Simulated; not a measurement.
# Ga23CN24 (charge +1): field-gradient calculation (part 1 of 3)

The run: field-gradient calculation of Ga23CN24 (defect cell, 48 atoms in the cell, total charge +1). Method and program: DFT, PBE, plane waves, PAW, no spin polarisation.

The structure derives from an entry of the Crystallography Open Database.

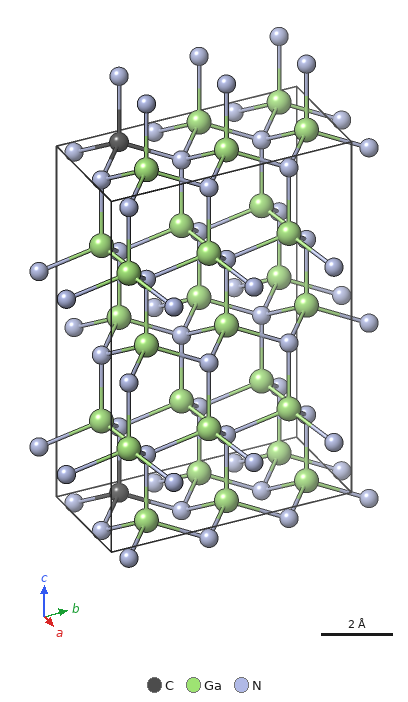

Fig. 1: The input geometry (ball-and-stick view of the cell of the calculation, seen slightly off an axis; bonded neighbours outside the cell are drawn too). Near neighbours in the crystal (not all of them lie inside the picture): C has 4 N at 1.94 to 1.95 Å; Ga has 4 N at 1.94 to 1.95 Å; N has 1 C at 1.94 to 1.95 Å and 3 Ga at 1.94 to 1.95 Å; N has 4 Ga at 1.94 to 1.95 Å.

## Input
```yaml
crystal:
  lattice:
    - [6.36, 0.0, 0.0]
    - [-4.77, 8.261882352, 0.0]
    - [0.0, 0.0, 10.332]
  atoms:
    - { symbol: C, position: [0.1666666666, 0.2222222222, 0.0] }
    - { symbol: Ga, position: [0.1666666666, 0.2222222222, 0.5] }
    - { symbol: Ga, position: [0.1666666666, 0.5555555556, 0.0] }
    - { symbol: Ga, position: [0.1666666666, 0.5555555556, 0.5] }
    - { symbol: Ga, position: [0.1666666666, 0.8888888889, 0.0] }
    - { symbol: Ga, position: [0.1666666666, 0.8888888889, 0.5] }
    - { symbol: Ga, position: [0.6666666666, 0.2222222222, 0.0] }
    - { symbol: Ga, position: [0.6666666666, 0.2222222222, 0.5] }
    - { symbol: Ga, position: [0.6666666666, 0.5555555556, 0.0] }
    - { symbol: Ga, position: [0.6666666666, 0.5555555556, 0.5] }
    - { symbol: Ga, position: [0.6666666666, 0.8888888889, 0.0] }
    - { symbol: Ga, position: [0.6666666666, 0.8888888889, 0.5] }
    - { symbol: Ga, position: [0.3333333334, 0.1111111111, 0.25] }
    - { symbol: Ga, position: [0.3333333334, 0.1111111111, 0.75] }
    - { symbol: Ga, position: [0.3333333334, 0.4444444444, 0.25] }
    - { symbol: Ga, position: [0.3333333334, 0.4444444444, 0.75] }
    - { symbol: Ga, position: [0.3333333334, 0.7777777778, 0.25] }
    - { symbol: Ga, position: [0.3333333334, 0.7777777778, 0.75] }
    - { symbol: Ga, position: [0.8333333334, 0.1111111111, 0.25] }
    - { symbol: Ga, position: [0.8333333334, 0.1111111111, 0.75] }
    - { symbol: Ga, position: [0.8333333334, 0.4444444444, 0.25] }
    - { symbol: Ga, position: [0.8333333334, 0.4444444444, 0.75] }
    - { symbol: Ga, position: [0.8333333334, 0.7777777778, 0.25] }
    - { symbol: Ga, position: [0.8333333334, 0.7777777778, 0.75] }
    - { symbol: "N", position: [0.1666666666, 0.2222222222, 0.1875] }
    - { symbol: "N", position: [0.1666666666, 0.2222222222, 0.6875] }
    - { symbol: "N", position: [0.1666666666, 0.5555555556, 0.1875] }
    - { symbol: "N", position: [0.1666666666, 0.5555555556, 0.6875] }
    - { symbol: "N", position: [0.1666666666, 0.8888888889, 0.1875] }
    - { symbol: "N", position: [0.1666666666, 0.8888888889, 0.6875] }
    - { symbol: "N", position: [0.6666666666, 0.2222222222, 0.1875] }
    - { symbol: "N", position: [0.6666666666, 0.2222222222, 0.6875] }
    - { symbol: "N", position: [0.6666666666, 0.5555555556, 0.1875] }
    - { symbol: "N", position: [0.6666666666, 0.5555555556, 0.6875] }
    - { symbol: "N", position: [0.6666666666, 0.8888888889, 0.1875] }
    - { symbol: "N", position: [0.6666666666, 0.8888888889, 0.6875] }
    - { symbol: "N", position: [0.3333333334, 0.1111111111, 0.4375] }
    - { symbol: "N", position: [0.3333333334, 0.1111111111, 0.9375] }
    - { symbol: "N", position: [0.3333333334, 0.4444444444, 0.4375] }
    - { symbol: "N", position: [0.3333333334, 0.4444444444, 0.9375] }
    - { symbol: "N", position: [0.3333333334, 0.7777777778, 0.4375] }
    - { symbol: "N", position: [0.3333333334, 0.7777777778, 0.9375] }
    - { symbol: "N", position: [0.8333333334, 0.1111111111, 0.4375] }
    - { symbol: "N", position: [0.8333333334, 0.1111111111, 0.9375] }
    - { symbol: "N", position: [0.8333333334, 0.4444444444, 0.4375] }
    - { symbol: "N", position: [0.8333333334, 0.4444444444, 0.9375] }
    - { symbol: "N", position: [0.8333333334, 0.7777777778, 0.4375] }
    - { symbol: "N", position: [0.8333333334, 0.7777777778, 0.9375] }
total_charge: 1
kpoints:
  mp_grid: { grid: [4, 3, 2] }
scf:
  occupations: { method: fermi_dirac, width: 0.01 }
  mixing: { algorithm: broyden, beta: 0.9, ndim: 8 }
hamiltonian:
  xc: pbe
  pseudopotentials: { kind: paw }
output:
  forces: true
  stress: true
  populations: true
  efg:
    quadrupole_moments_barn: { Ga: 0.107, "N": 0.02044 }
    contact_densities: true
basis:
  ecutwfc: "550 eV"
```

Command:
```bash
dft run input.yaml --threads 4 --pin off --max-ram 8192MiB --backend cpu --events-out ev --progress --plain --runs-dir out
```

## The program's output
```
Engine: dft, aarch64-unknown-linux-gnu
Pseudopotentials: kind: paw
Pseudopotential: C, paw, valence charge 4, recommended cutoff 420 eV (normal), C.paw
Pseudopotential: Ga, paw, valence charge 13, recommended cutoff 420 eV (normal), Ga.paw
Pseudopotential: N, paw, valence charge 5, recommended cutoff 420 eV (normal), N.paw
Functional definition: PBE
  parameter kappa = 0.804
  parameter beta = 0.06672455060314922
  exchange = pbe_x(kappa = kappa, mu = beta*pi^2/3)
  correlation = pbe_c(beta = beta)
Crystal: 48 atoms, lattice volume = 542.901 Å³
Basis set: ecut = 550 eV, 15921 PW (Γ), exchange–correlation on 100×150×160 points (8 copies of the dense FFT grid, shifted against one another)
Bands: 259, of which v1, the nominal top of the filled ones, is band 211 counted from 1 (210 counted from 0)
Symmetry: 1 space group operations
Space group: P1 (ITA 1), of the structure as read, at distance tolerance 8.2e-5 Å
k-points: 14 of 24 (time reversal used)
Non-local potential: C, projectors of the file, l = 0: 2, l = 1: 2, l = 2: 1
Non-local potential: Ga, projectors of the file, l = 0: 2, l = 1: 2, l = 2: 3, l = 3: 1
Non-local potential: N, projectors of the file, l = 0: 2, l = 1: 2, l = 2: 1
PAW form: soft (Blöchl's): semilocal exchange-correlation on the pseudo side does not see the compensation charge
PAW one-centre angular grid: C, 110 points (default); XC on 64 Gauss nodes
PAW one-centre angular grid: Ga, 590 points (default); XC on 64 Gauss nodes
PAW one-centre angular grid: N, 110 points (default); XC on 64 Gauss nodes
Initial density: superposition of atomic densities (neutral atoms scaled as one to the charged cell's electrons: chi_scale 0, normalization atom), corrected by the library's trained network
Initial wavefunctions: pseudopotential atomic-orbital guess
Functional: x = pbe(κ = 0.804, μ = 0.2195149727645171), c = pbe(β = 0.06672455060314922)
SCF iter   1: F=—  HF=-96501.454423 eV  |F-HF|=—  |Δ(HF+E_count)|=         —  Δρ=1.35e-2  dr2=1.57e0  ethr=1.77e-3  ⟨swp⟩=5.4  Hψ=12833  notcnv=0  defer=213
preconditioner: auto → Resta (q_TF=auto, 2.616 Å⁻¹)  ε∞=4.9  [insulator: Δε(μ)=1.138 eV  Ē_g=16.521 eV  σ=0.010 eV  W_gap=1.00  n_scr=166 (ndim 8)  ℏωp=32.7 eV  f_vac=0.008  D(μ)=0.00/eV (n_scr^D=0)  ε∞_Penn≈4.9]
SCF iter   2: F=—  HF=-96501.113533 eV  |F-HF|=—  |Δ(HF+E_count)|=   3.41e-1  Δρ=7.98e-3  dr2=3.06e-1  ethr=3.73e-4  ⟨swp⟩=3.0  Hψ=7086  notcnv=0  defer=608  κ⁻¹=1.0e0(r=1)
SCF iter   3: F=—  HF=-96501.020985 eV  |F-HF|=—  |Δ(HF+E_count)|=   9.25e-2  Δρ=2.44e-3  dr2=4.78e-2  ethr=7.24e-5  ⟨swp⟩=3.0  Hψ=6606  notcnv=0  defer=604  κ⁻¹=2.2e-2(r=2)
SCF iter   4: F=—  HF=-96501.012124 eV  |F-HF|=—  |Δ(HF+E_count)|=   8.86e-3  Δρ=2.38e-3  dr2=2.00e-2  ethr=1.13e-5  ⟨swp⟩=3.0  Hψ=6112  notcnv=0  defer=604  κ⁻¹=1.4e-2(r=3)
SCF iter   5: F=—  HF=-96500.996282 eV  |F-HF|=—  |Δ(HF+E_count)|=   1.58e-2  Δρ=6.48e-4  dr2=1.29e-3  ethr=4.74e-6  ⟨swp⟩=2.1  Hψ=6115  notcnv=0  defer=602  κ⁻¹=4.3e-4(r=4)
SCF iter   6: F=—  HF=-96500.995852 eV  |F-HF|=—  |Δ(HF+E_count)|=   4.30e-4  Δρ=1.92e-4  dr2=2.17e-4  ethr=3.06e-7  ⟨swp⟩=2.0  Hψ=5999  notcnv=0  defer=602  κ⁻¹=2.9e-4(r=5)
SCF iter   7: F=—  HF=-96500.995819 eV  |F-HF|=—  |Δ(HF+E_count)|=   3.31e-5  Δρ=5.71e-5  dr2=1.93e-5  ethr=5.13e-8  ⟨swp⟩=2.0  Hψ=5962  notcnv=0  defer=602  κ⁻¹=1.2e-5(r=6)
SCF iter   8: F=—  HF=-96500.996098 eV  |F-HF|=—  |Δ(HF+E_count)|=   2.79e-4  Δρ=6.75e-5  dr2=1.37e-5  ethr=4.57e-9  ⟨swp⟩=2.0  Hψ=6538  notcnv=0  defer=602  κ⁻¹=2.8e-6(r=7)
SCF iter   9: F=—  HF=-96500.996092 eV  |F-HF|=—  |Δ(HF+E_count)|=   5.78e-6  Δρ=2.05e-5  dr2=1.60e-6  ethr=3.24e-9  ⟨swp⟩=2.0  Hψ=5850  notcnv=0  defer=602  κ⁻¹=3.8e-7(r=8)
SCF iter  10: F=—  HF=-96500.996091 eV  |F-HF|=—  |Δ(HF+E_count)|=   1.04e-6  Δρ=8.65e-6  dr2=3.03e-7  ethr=3.79e-10  ⟨swp⟩=2.0  Hψ=5939  notcnv=0  defer=602  κ⁻¹=5.0e-7(r=8)
SCF iter  11: F=-96500.996091 eV  HF=-96500.996091 eV  |F-HF|=2.18e-9  |Δ(HF+E_count)|=   3.63e-7  Δρ=2.17e-6  dr2=1.19e-8  ethr=2.37e-11  ⟨swp⟩=11.3  Hψ=19026  notcnv=0
SCF 1 converged in 11 iterations: F = -96500.996091 eV  dr2 = 1.19e-8
  greatest PAW one-centre occupation: 0.995 electrons in one spin orbital (limit 2), on the Ga atom at site 6 (counted from 0), in its partial waves of l = 2
```

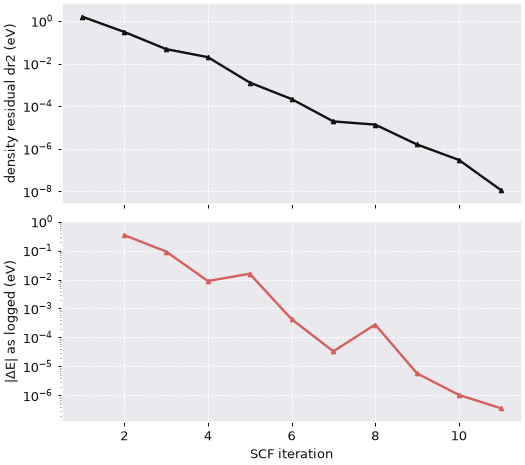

Fig. 2: Convergence of the self-consistent field: density residual dr2 and size of the energy change against the SCF iteration. The residual falls at every step.

```
SCF converged after 11 iterations
Stability not checked: this state was not tested for a lower state beside it, because the mixer in use, unlike msr1, does not test its closes by its own steps (another_mixer; see scf.mixing.algorithm and scf.lower_state_search)
Free energy (F): -96500.996091 eV
Harris-Foulkes:  -96500.996091 eV  (|F-HF|=2.18e-9)
Internal energy: -96500.996091 eV  (E = F + TS)
E sigma→0 (E₀):  -96500.996091 eV
Fermi energy:    9.861521 eV
--- Per-component energies (eV) ---
  E_band       = -146.207339
  E_kinetic    = 5865.095267
  E_local      = -45781.777511  (includes V_loc(G=0)·N_el)
  E_nonlocal   = 10992.627008
  E_hartree    = 21036.723690
  E_xc         = -3053.903971
  E_vxc        = -3199.425191  (∫ρ·V_xc dr)
  E_paw        = -48998.830825  (= ΣΔE_a)
  E_vpaw       = -10096.194526  (= ΣTr[D̂ρ^β])
  E_aug_tail   = 0.000242  (compensation charges beyond the density's cutoff)
  E_ewald      = -36560.929991
  E_smearing   = -0.000000  (= −TS)
  E_closure    = -0.000000  (closes the sum)
  E_deformation_potential = 17.843773  (in the stress; not in F)
  Σ components = -96500.996091   (vs F -96500.996091, Δ=0.00e0)
--- Forces (eV/Å), atoms counted from 1 ---
  atom   1  C     -0.02496589     0.17113340     0.31308629
  atom   2  Ga    -0.00068641     0.02010926    -0.00219673
  atom   3  Ga    -0.59585361    -0.18762653     0.44603123
  atom   4  Ga    -0.05930705     0.05432495    -0.24982262
  atom   5  Ga    -0.42332935    -0.53738881     0.46631438
  atom   6  Ga    -0.00953276    -0.11289466    -0.25960113
  atom   7  Ga     0.01761759     1.10572295     0.68954083
  atom   8  Ga     0.00055512     0.10025441    -0.30503772
  atom   9  Ga     0.58739415    -0.02620067     0.36596045
  atom  10  Ga     0.05956826     0.04802758    -0.24137172
  atom  11  Ga     0.42752827    -0.46083475     0.42747174
  atom  12  Ga     0.00972441    -0.10989417    -0.25850922
  atom  13  Ga     0.57225262    -0.39027293    -0.12961860
  atom  14  Ga    -0.40970303     0.15998427    -0.92456888
  atom  15  Ga     0.01384940     0.73196243    -0.15108214
  atom  16  Ga     0.00922354    -0.35892198    -0.85840826
  atom  17  Ga     0.01306300     0.00439753     0.01271101
  atom  18  Ga    -0.01742529    -0.04379848    -0.51605648
  atom  19  Ga    -0.57238355    -0.39953226    -0.13481418
  atom  20  Ga     0.41000607     0.15587906    -0.91003779
  atom  21  Ga    -0.01364844     0.08276829    -0.05472473
  atom  22  Ga    -0.00892448     0.09186576    -0.26995052
  atom  23  Ga    -0.01300516    -0.03031518    -0.02962550
  atom  24  Ga     0.01685131    -0.00795445    -0.34715430
  atom  25  N      0.00208743    -0.01821617    -3.41569135
  atom  26  N      0.00073064    -0.01345553     0.37002193
  atom  27  N      0.09740854    -0.08418635    -0.05688537
  atom  28  N      0.08159297    -0.02561867     0.41087859
  atom  29  N     -0.02091019     0.14927295    -0.07352724
  atom  30  N      0.04145745     0.11273028     0.43232286
  atom  31  N     -0.00113762    -0.09436677    -0.10880411
  atom  32  N     -0.00117319    -0.14627164     0.53393528
  atom  33  N     -0.09607332    -0.11207289    -0.02598342
  atom  34  N     -0.08080178    -0.03384221     0.37644228
  atom  35  N      0.02063196     0.15931518    -0.06216265
  atom  36  N     -0.04176722     0.10912479     0.42064930
  atom  37  N     -0.12810924     0.10604015    -0.04047366
  atom  38  N     -2.66150018     1.48924376     1.13567785
  atom  39  N     -0.00420010    -0.20127992    -0.04946984
  atom  40  N      0.00328975    -3.22917016     1.19280023
  atom  41  N      0.00433698     0.01976433     0.16871513
  atom  42  N      0.15163744     0.33626482     0.02933534
  atom  43  N      0.12819568     0.10957956    -0.03933979
  atom  44  N      2.65882595     1.50583516     1.14347544
  atom  45  N      0.00441157    -0.05798305     0.18882307
  atom  46  N      0.02393379    -0.12605622     0.12209879
  atom  47  N     -0.00435122     0.02098587     0.17475904
  atom  48  N     -0.16738654    -0.03640880     0.09389166
  max |Σ_I F_I| component: 2.47e-5 eV/Å
--- Stress (GPa, compression-positive) ---
        4.541241      -0.008272      -0.001568
       -0.008272       4.448302       0.010305
       -0.001568       0.010305       6.650482
  P = ⅓ Tr σ = 5.2133 GPa (52.133 kbar)
```

Timing: the run behind this (48 atoms in its input) needed 2.9 min of wall time on 4 threads of Arm Neoverse V1, with a peak memory of 4.9 GiB. The host was shared with other jobs. The program was a development build.
